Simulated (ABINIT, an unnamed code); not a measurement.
# How the form of the self-energy moves the gap of MgO (P6_3/mmc)

Aim: compare treatments of exchange, screening and correlation for the gap of MgO (P6_3/mmc).

Main program and level: ABINIT 10.8.3; LDA and many-body steps on it, plane waves.

## 1. The structure

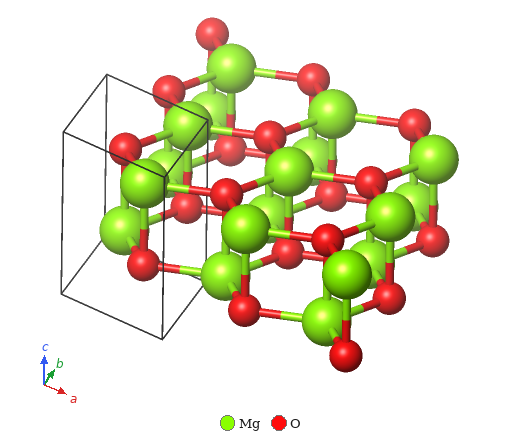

The cell as given, slightly off an axis (magnesium green, oxygen red). 3×3×1 cells are drawn.

Coordinates:

```cif
data_structure
_symmetry_space_group_name_H-M 'P 1'
_symmetry_Int_Tables_number 1
_cell_length_a 3.4864
_cell_length_b 3.4864
_cell_length_c 4.1780
_cell_angle_alpha 90.000
_cell_angle_beta 90.000
_cell_angle_gamma 120.000
_cell_volume 43.98
loop_
_atom_site_label
_atom_site_type_symbol
_atom_site_fract_x
_atom_site_fract_y
_atom_site_fract_z
_atom_site_occupancy
Mg1 Mg 0.66667 0.33333 0.75000 1
Mg2 Mg 0.33333 0.66667 0.25000 1
O3 O 0.66667 0.33333 0.25000 1
O4 O 0.33333 0.66667 0.75000 1
```

The cell and positions are those that the Materials Project relaxed with its own functionals (PBE, PBE+U or r2SCAN), kept fixed. This is not the form that MgO usually takes at ambient conditions.

## 2. Empty states on the mesh, 3×3×4 mesh, 95 bands

This step: ABINIT 10.8.3; DFT, LDA, plane waves, norm-conserving pseudopotentials.

The sums over transitions need many empty states on a uniform mesh; this step solves for them.

File run.abi:

```
acell 3*1.0 Angstrom
rprim 
  3.486377862706 0.000000000024 0.000000000000
  -1.743188931373 3.019291796283 0.000000000000
  0.000000000000 0.000000000000 4.178041220000
ntypat 2
znucl 12 8
natom 4
typat 1 1 2 2
xred 
  0.666666666667 0.333333333333 0.750000000000
  0.333333333333 0.666666666667 0.250000000000
  0.666666666667 0.333333333333 0.250000000000
  0.333333333333 0.666666666667 0.750000000000
pp_dirpath "pseudos"
pseudos "Mg.upf, O.upf"
ecut 38
ngkpt 3 3 4
nshiftk 1
shiftk 0 0 0
kptopt 1
chksymbreak 0
irdden 1
istwfk *1
nband 95
prtvol 0
optdriver 6
gwr_task "HDIAGO"
paral_kgb 0
occopt 1
indata_prefix "in"
outdata_prefix "out"
tmpdata_prefix "tmp"
```

The run is started by

```
$ OMP_NUM_THREADS=1 mpirun -n 4 abinit run.abi > log
```

The program printed:

```text
.Version 10.8.3 of ABINIT. v10.8.2 released Aug 2026.

 Symmetries : space group P6_3/m m c (#194); Bravais hP (primitive hexag.)
[... echo of the input left out ...]
== DATASET  1 ==================================================================
-   mpi_nproc: 4, omp_nthreads: 1 (-1 if OMP is not activated)

--- !DatasetInfo
iteration_state: {dtset: 1, }
dimensions: {natom: 4, nkpt: 9, mband: 95, nsppol: 1, nspinor: 1, nspden: 1, mpw: 3333, }
cutoff_energies: {ecut:  38.0, pawecutdg:  -1.0, }
[...]
Direct band gap semiconductor
 Fundamental gap:     3.366 (eV)
   VBM:     2.920 (eV) at k: [ 0.0000E+00,  0.0000E+00,  0.0000E+00]
   CBM:     6.286 (eV) at k: [ 0.0000E+00,  0.0000E+00,  0.0000E+00]
 Direct gap:         3.366 (eV) at k: [ 0.0000E+00,  0.0000E+00,  0.0000E+00]

== END DATASET(S) ==============================================================
================================================================================

 -outvars: echo values of variables after computation  --------
           etotal      0.0000000000E+00
            nband          95
             nkpt           9
          spgroup         194
 [... the other variables as echoed above ...]

 Calculation completed.
```

The job ended after 80 s (4 MPI ranks of Arm Neoverse V1, shared host; peak memory 2.6 GiB).

This step gave:

* gap: 3.366 eV
* k of the valence top: 0, 0, 0
* k of the conduction bottom: 0, 0, 0
* least direct gap: 3.366 eV
* k points computed: 9
* lowest point of the top converged band, above the valence top: 69.3419 eV

On this mesh the gap is 3.366 eV.

The density comes from a self-consistent run that is not shown.

## 3. Screening, 3×3×4 mesh, 45 bands, screening to 114.3 eV

The RPA dielectric matrix is built and inverted for each q.

This step: RPA screening on LDA, plane waves, norm-conserving pseudopotentials.

run.abi: that of step 2 with these lines changed.

```diff
@@ -22,10 +22,11 @@
 chksymbreak 0
-irdden 1
 istwfk *1
-nband 95
-prtvol 0
-optdriver 6
-gwr_task "HDIAGO"
-paral_kgb 0
 occopt 1
+irdwfk 1
+optdriver 3
+nband 45
+ecuteps 4.2
+inclvkb 2
+awtr 1
+symchi 1
 indata_prefix "in"
```

The program printed:

```text
.Version 10.8.3 of ABINIT. v10.8.2 released Aug 2026.

 Symmetries : space group P6_3/m m c (#194); Bravais hP (primitive hexag.)
[... echo of the input left out ...]
== DATASET  1 ==================================================================
-   mpi_nproc: 4, omp_nthreads: 1 (-1 if OMP is not activated)

--- !DatasetInfo
iteration_state: {dtset: 1, }
dimensions: {natom: 4, nkpt: 9, mband: 45, nsppol: 1, nspinor: 1, nspden: 1, mpw: 3333, }
cutoff_energies: {ecut:  38.0, pawecutdg:  -1.0, }
electrons: {nelect:   3.20000000E+01, charge:   0.00000000E+00, occopt:   1.00000000E+00, tsmear:   1.00000000E-02, }

 SCREENING: Calculation of the susceptibility and dielectric matrices

 Based on a program developped by R.W. Godby, V. Olevano, G. Onida, and L. Reining.
 Incorporated in ABINIT by V. Olevano, G.-M. Rignanese, and M. Torrent.
.Using double precision arithmetic ; gwpc =  8

[... cell and pseudopotentials left out ...]
--------------------------------------------------------------------------------

 ==== K-mesh for the wavefunctions ====
 Number of points in the irreducible wedge :     9
[... list of points left out ...]
 Together with 24 symmetry operations and time-reversal symmetry
 yields    36 points in the full Brillouin Zone.

 ==== Q-mesh for the screening function ====
 Number of points in the irreducible wedge :     9
[... list of points left out ...]
 Together with 24 symmetry operations and time-reversal symmetry
 yields    36 points in the full Brillouin Zone.

 setmesh: FFT mesh size selected  =    24x   24x   30
          total number of points  =        17280

 vcoul_init : cutoff-mode = AUXILIARY_FUNCTION
 q-points for optical limit:   1
     1)      0.000010    0.000020    0.000030

- screening: taking advantage of time-reversal symmetry
- Maximum band index for partially occupied states nbvw = 16
- Remaining bands to be divided among processors   nbcw = 29
- Number of bands treated by each node ~7

 Number of electrons calculated from density =   32.0000; Expected =   32.0000
 average of density, n =  0.107820
 r_s =    1.3034
 omega_plasma =   31.6742 [eV]

 calculating chi0 at frequencies [eV] :
  1    0.000000E+00    0.000000E+00
  2    0.000000E+00    3.167424E+01

--------------------------------------------------------------------------------
  q-point number  1        q = ( 0.000000, 0.000000, 0.000000) [r.l.u.]
--------------------------------------------------------------------------------
[... chi0 elements left out ...]
 For q-point:  0.000010 0.000020 0.000030
  dielectric constant =   2.9814
  dielectric constant without local fields =   3.1878

  Average fulfillment of the sum rule on Im[epsilon] for q-point    1 :     26.77  [%]
[... wings left out ...]
  q-point number  2        q = ( 0.333333, 0.000000, 0.000000) [r.l.u.]
--------------------------------------------------------------------------------
[... chi0 elements left out ...]
  Average fulfillment of the sum rule on Im[epsilon] for q-point    2 :     36.00  [%]

 [... 7 further q-points ...]
```

It took 9.5 s on 4 MPI ranks; peak memory 0.58 GiB.

Numbers from this step:

```
ε∞ with local fields, on this mesh, along the program's q direction : 2.981
the same without local fields                                       : 3.188
plasma frequency                                                    : 31.67 eV
plane waves in the screening matrix                                 : 109
```

Local fields lower ε∞ by 6 %. On a Γ-centred mesh this coarse the value itself is usually too large, while a short band sum pulls it down.

## 4. G0W0, Godby-Needs plasmon pole

The self-energy is evaluated for the states that the input lists, and the levels follow from it, in one-shot runs by the linearised quasiparticle equation.

This step: G0W0 on LDA, plane waves, norm-conserving pseudopotentials.

run.abi: that of step 3 with these lines changed.

```diff
@@ -25,8 +25,15 @@
 irdwfk 1
-optdriver 3
+optdriver 4
 nband 45
+gwcalctyp 0
+ecutsigx 38
+symsigma 1
+nkptgw 1
+kptgw 
+  0.0000000000 0.0000000000 0.0000000000
+bdgw 
+  14 18
 ecuteps 4.2
-inclvkb 2
-awtr 1
-symchi 1
+irdscr 1
+ppmodel 1
 indata_prefix "in"
```

The program printed:

```text
.Version 10.8.3 of ABINIT. v10.8.2 released Aug 2026.

 Symmetries : space group P6_3/m m c (#194); Bravais hP (primitive hexag.)
[... echo of the input left out ...]
== DATASET  1 ==================================================================
-   mpi_nproc: 4, omp_nthreads: 1 (-1 if OMP is not activated)

--- !DatasetInfo
iteration_state: {dtset: 1, }
dimensions: {natom: 4, nkpt: 9, mband: 45, nsppol: 1, nspinor: 1, nspden: 1, mpw: 3333, }
cutoff_energies: {ecut:  38.0, pawecutdg:  -1.0, }
electrons: {nelect:   3.20000000E+01, charge:   0.00000000E+00, occopt:   1.00000000E+00, tsmear:   1.00000000E-02, }

 SIGMA: Calculation of the GW corrections

 Based on a program developped by R.W. Godby, V. Olevano, G. Onida, and L. Reining.
 Incorporated in ABINIT by V. Olevano, G.-M. Rignanese, and M. Torrent.
.Using double precision arithmetic ; gwpc =  8

[... cell and pseudopotentials left out ...]
--------------------------------------------------------------------------------

 ==== K-mesh for the wavefunctions ====
 Number of points in the irreducible wedge :     9
[... list of points left out ...]
 Together with 24 symmetry operations and time-reversal symmetry
 yields    36 points in the full Brillouin Zone.

 ==== Q-mesh for screening function ====
 Number of points in the irreducible wedge :     9
[... list of points left out ...]
 Together with 24 symmetry operations and time-reversal symmetry
 yields    36 points in the full Brillouin Zone.

 vcoul_init : cutoff-mode = AUXILIARY_FUNCTION
 q-points for optical limit:   1
     1)      0.000010    0.000020    0.000030
 setmesh: FFT mesh size selected  =    36x   36x   48
          total number of points  =        62208

 Number of electrons calculated from density =   32.0000; Expected =   32.0000
 average of density, n =  0.107820
 r_s =    1.3034
 omega_plasma =   31.6742 [eV]

 === KS Band Gaps ===
  >>>> For spin  1
   Minimum direct gap =   3.3664 [eV], located at k-point      :   0.0000  0.0000  0.0000
   Fundamental gap    =   3.3664 [eV], Top of valence bands at :   0.0000  0.0000  0.0000
                                       Bottom of conduction at :   0.0000  0.0000  0.0000
 SIGMA fundamental parameters:
 PLASMON POLE MODEL  1
 number of plane-waves for SigmaX                 3327
 number of plane-waves for SigmaC and W            109
 number of plane-waves for wavefunctions          3327
 number of bands                                    45
 number of independent spin polarizations            1
 number of spinorial components                      1
 number of k-points in IBZ                           9
 number of q-points in IBZ                           9
 number of symmetry operations                      24
 number of k-points in BZ                           36
 number of q-points in BZ                           36
 number of frequencies for dSigma/dE                 9
 frequency step for dSigma/dE [eV]                0.25
 number of omega for Sigma on real axis              0
 max omega for Sigma on real axis  [eV]           0.00
 zcut for avoiding poles [eV]                     0.10

 EPSILON^-1 parameters (SCR file):
 dimension of the eps^-1 matrix on file            109
 dimension of the eps^-1 matrix used               109
 number of plane-waves for wavefunctions          3327
 number of bands                                    45
 number of q-points in IBZ                           9
 number of frequencies                               2
 number of real frequencies                          1
 number of imag frequencies                          1

 matrix elements of self-energy operator (all in [eV])

 Perturbative Calculation

--- !SelfEnergy_ee
iteration_state: {dtset: 1, }
kpoint     : [   0.000,    0.000,    0.000, ]
spin       : 1
KS_gap     :    3.366
QP_gap     :    5.530
Delta_QP_KS:    2.163
data: !SigmaeeData |
     Band     E0 <VxcDFT>   SigX SigC(E0)      Z dSigC/dE  Sig(E)    E-E0       E
       14   2.123 -18.920 -24.451   4.478   0.801  -0.249 -19.763  -0.843   1.280
       15   2.123 -18.920 -24.451   4.478   0.801  -0.249 -19.763  -0.843   1.280
       16   2.920 -19.927 -25.206   4.413   0.804  -0.244 -20.623  -0.696   2.224
       17   6.286 -11.373  -6.894  -2.773   0.859  -0.164  -9.907   1.467   7.753
       18  12.186 -10.863  -5.032  -3.418   0.865  -0.156  -8.776   2.086  14.273

== END DATASET(S) ==============================================================
================================================================================

 -outvars: echo values of variables after computation  --------
           etotal      0.0000000000E+00
            nband          45
             nkpt           9
          spgroup         194
 [... the other variables as echoed above ...]

 Calculation completed.
```

Elapsed: 2.7 s, on 4 MPI ranks; peak memory 0.15 GiB; 11 s of CPU time.

Numbers from this step:

* G0W0 gap on the points computed: 5.529 eV
* starting gap on the mesh: 3.366 eV
* k of the valence top: 0, 0, 0
* k of the conduction bottom: 0, 0, 0
* Z at the valence top: 0.804
* Z at the conduction bottom: 0.859
* least direct G0W0 gap on the computed points: 5.529 eV

The gap on the mesh goes from 3.37 eV to 5.53 eV, a correction of +2.16 eV.

## 5. G0W0, Hybertsen-Louie plasmon pole

run.abi: that of step 4 with these lines changed.

```diff
@@ -37,3 +37,3 @@
 irdscr 1
-ppmodel 1
+ppmodel 2
 indata_prefix "in"
```

The program printed:

```text
.Version 10.8.3 of ABINIT. v10.8.2 released Aug 2026.

 Symmetries : space group P6_3/m m c (#194); Bravais hP (primitive hexag.)
[... echo of the input left out ...]
== DATASET  1 ==================================================================
-   mpi_nproc: 4, omp_nthreads: 1 (-1 if OMP is not activated)

--- !DatasetInfo
iteration_state: {dtset: 1, }
dimensions: {natom: 4, nkpt: 9, mband: 45, nsppol: 1, nspinor: 1, nspden: 1, mpw: 3333, }
cutoff_energies: {ecut:  38.0, pawecutdg:  -1.0, }
electrons: {nelect:   3.20000000E+01, charge:   0.00000000E+00, occopt:   1.00000000E+00, tsmear:   1.00000000E-02, }

 SIGMA: Calculation of the GW corrections

 Based on a program developped by R.W. Godby, V. Olevano, G. Onida, and L. Reining.
 Incorporated in ABINIT by V. Olevano, G.-M. Rignanese, and M. Torrent.
.Using double precision arithmetic ; gwpc =  8

[... cell and pseudopotentials left out ...]
--------------------------------------------------------------------------------

 ==== K-mesh for the wavefunctions ====
 Number of points in the irreducible wedge :     9
[... list of points left out ...]
 Together with 24 symmetry operations and time-reversal symmetry
 yields    36 points in the full Brillouin Zone.

 ==== Q-mesh for screening function ====
 Number of points in the irreducible wedge :     9
[... list of points left out ...]
 Together with 24 symmetry operations and time-reversal symmetry
 yields    36 points in the full Brillouin Zone.

 vcoul_init : cutoff-mode = AUXILIARY_FUNCTION
 q-points for optical limit:   1
     1)      0.000010    0.000020    0.000030
 setmesh: FFT mesh size selected  =    36x   36x   48
          total number of points  =        62208

 Number of electrons calculated from density =   32.0000; Expected =   32.0000
[...]
number of q-points in IBZ                           9
 number of symmetry operations                      24
 number of k-points in BZ                           36
 number of q-points in BZ                           36
 number of frequencies for dSigma/dE                 9
 frequency step for dSigma/dE [eV]                0.25
 number of omega for Sigma on real axis              0
 max omega for Sigma on real axis  [eV]           0.00
 zcut for avoiding poles [eV]                     0.10

 EPSILON^-1 parameters (SCR file):
 dimension of the eps^-1 matrix on file            109
 dimension of the eps^-1 matrix used               109
 number of plane-waves for wavefunctions          3327
 number of bands                                    45
 number of q-points in IBZ                           9
 number of frequencies                               2
 number of real frequencies                          1
 number of imag frequencies                          1

 matrix elements of self-energy operator (all in [eV])

 Perturbative Calculation

--- !SelfEnergy_ee
iteration_state: {dtset: 1, }
kpoint     : [   0.000,    0.000,    0.000, ]
spin       : 1
KS_gap     :    3.366
QP_gap     :    5.907
Delta_QP_KS:    2.541
data: !SigmaeeData |
     Band     E0 <VxcDFT>   SigX SigC(E0)      Z dSigC/dE  Sig(E)    E-E0       E
       14   2.123 -18.920 -24.451   3.813   0.894  -0.119 -20.456  -1.536   0.587
       15   2.123 -18.920 -24.451   3.813   0.894  -0.119 -20.456  -1.536   0.587
       16   2.920 -19.927 -25.206   3.795   0.895  -0.117 -21.256  -1.329   1.591
       17   6.286 -11.373  -6.894  -3.151   0.912  -0.097 -10.162   1.212   7.498
       18  12.186 -10.863  -5.032  -3.833   0.913  -0.095  -9.039   1.824  14.011

== END DATASET(S) ==============================================================
================================================================================

 -outvars: echo values of variables after computation  --------
           etotal      0.0000000000E+00
            nband          45
             nkpt           9
          spgroup         194
 [... the other variables as echoed above ...]

 Calculation completed.
```

Run time: 2.7 s. Hardware: 4 MPI ranks; peak memory 0.15 GiB; 11 s of CPU time.

Numbers from this step:

* G0W0 gap on the points computed: 5.907 eV
* starting gap on the mesh: 3.366 eV
* k of the valence top: 0, 0, 0
* k of the conduction bottom: 0, 0, 0
* Z at the valence top: 0.895
* Z at the conduction bottom: 0.912
* least direct G0W0 gap on the computed points: 5.907 eV

Against G0W0 in ABINIT (3×3×4 mesh, 45 bands, screening to 114.3 eV, Godby-Needs plasmon pole), the gap moves by +0.378 eV.

## 6. G0W0, Engel-Farid plasmon pole

run.abi: that of step 5 with these lines changed.

```diff
@@ -37,3 +37,3 @@
 irdscr 1
-ppmodel 2
+ppmodel 4
 indata_prefix "in"
```

The program printed:

```text
.Version 10.8.3 of ABINIT. v10.8.2 released Aug 2026.

 Symmetries : space group P6_3/m m c (#194); Bravais hP (primitive hexag.)
[... echo of the input left out ...]
== DATASET  1 ==================================================================
-   mpi_nproc: 4, omp_nthreads: 1 (-1 if OMP is not activated)

--- !DatasetInfo
iteration_state: {dtset: 1, }
dimensions: {natom: 4, nkpt: 9, mband: 45, nsppol: 1, nspinor: 1, nspden: 1, mpw: 3333, }
cutoff_energies: {ecut:  38.0, pawecutdg:  -1.0, }
[...]
16   2.920 -19.927 -25.206   4.420   0.831  -0.203 -20.641  -0.715   2.205
       17   6.286 -11.373  -6.894  -2.886   0.880  -0.137  -9.972   1.402   7.688
       18  12.186 -10.863  -5.032  -3.506   0.886  -0.129  -8.804   2.059  14.245

== END DATASET(S) ==============================================================
================================================================================

 -outvars: echo values of variables after computation  --------
           etotal      0.0000000000E+00
            nband          45
             nkpt           9
          spgroup         194
 [... the other variables as echoed above ...]

 Calculation completed.
```

The job ended after 2.6 s (4 MPI ranks; peak memory 0.15 GiB; 10 s of CPU time).

Numbers from this step:

```yaml
g0w0_gap_on_the_points_computed: 5.483 eV
starting_gap_on_the_mesh: 3.366 eV
k_of_the_valence_top: 0, 0, 0
k_of_the_conduction_bottom: 0, 0, 0
least_direct_g0w0_gap_on_the_computed_points: 5.483 eV
```

Against G0W0 in ABINIT (3×3×4 mesh, 45 bands, screening to 114.3 eV, Godby-Needs plasmon pole), the gap moves by −0.046 eV.

(Part 1 of 2 ends here.)

[Paths, hosts, dates, memory and timing lines, banners, echoed tables and standing remarks are left out of the program output.]

[Logs are printed without paths, hosts, clocks, repeated set-up lines and the standing remarks that a program may print on its own settings, such as how far it seeks lower states.]

[Runs of the session that timed out or met a known fault of the program may be left out.]

[Hosts, paths, dates, database ids (printed as entryN), source tags and the programs' standing remarks are cut or masked in the printed files.]

[G0W0 gaps are taken among the corrected bands and points alone; a level outside them can change the order at an edge.]

[Where the unnamed code stands beside ABINIT at settings called matched, ABINIT's density can come from a denser mesh and the files from another edition; pairs whose starting gaps differed by over 0.03 eV were left out, so agreement reads better than it is.]
